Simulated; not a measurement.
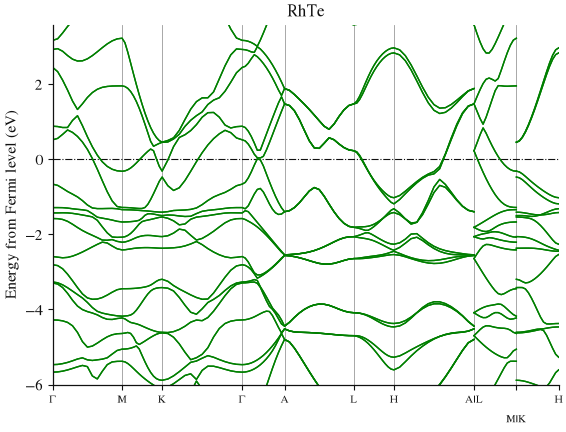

Band structure. Energies are counted from the Fermi level.

Which Bravais lattice do the labels of the path belong to?

A hexagonal (primitive) lattice: the path Γ–M–K–Γ–A–L–H–A|L–M|K–H runs through the special points of its Brillouin zone.

System: NiAs-type RhTe, space group P6_3/mmc, 4 atoms in the cell.

```cif
data_structure
_symmetry_space_group_name_H-M 'P 1'
_symmetry_Int_Tables_number 1
_cell_length_a 3.9900
_cell_length_b 3.9900
_cell_length_c 5.6600
_cell_angle_alpha 90.000
_cell_angle_beta 90.000
_cell_angle_gamma 120.000
_cell_volume 78.04
loop_
_atom_site_label
_atom_site_type_symbol
_atom_site_fract_x
_atom_site_fract_y
_atom_site_fract_z
_atom_site_occupancy
Te1 Te 0.66667 0.33333 0.75000 1
Te2 Te 0.33333 0.66667 0.25000 1
Rh1 Rh 0.00000 0.00000 0.50000 1
Rh2 Rh 0.00000 0.00000 0.00000 1
```

Level of theory: PBEsol, built-in PAW, spin-orbit coupling, no magnetisation, 8×8×5 k mesh, 420 eV cutoff, Fermi-Dirac smearing of 0.05 eV.

Does this material conduct, going by its bands?

A metal: bands cross the Fermi level along this path.

Which levels at L lie nearest to the Fermi level?

At L the nearest levels lie 1.82 eV below and 0.22 eV above the Fermi level.

The PAW data sets were made with another functional. Bands are joined in order of energy, so crossings between the computed points show as kinks or gaps.

Run time: the PBEsol band structure with spin-orbit coupling behind this (4 atoms in its input) took 33 s of wall time on 2 threads of Intel Xeon 6975P-C (Granite Rapids), with a peak memory of 1 GiB. The command was `dft run input.yaml --threads 2 --pin off --max-ram 5632MiB --backend cpu --events-out ev --progress --plain --runs-dir out`. The host was shared, and the program was a development build.
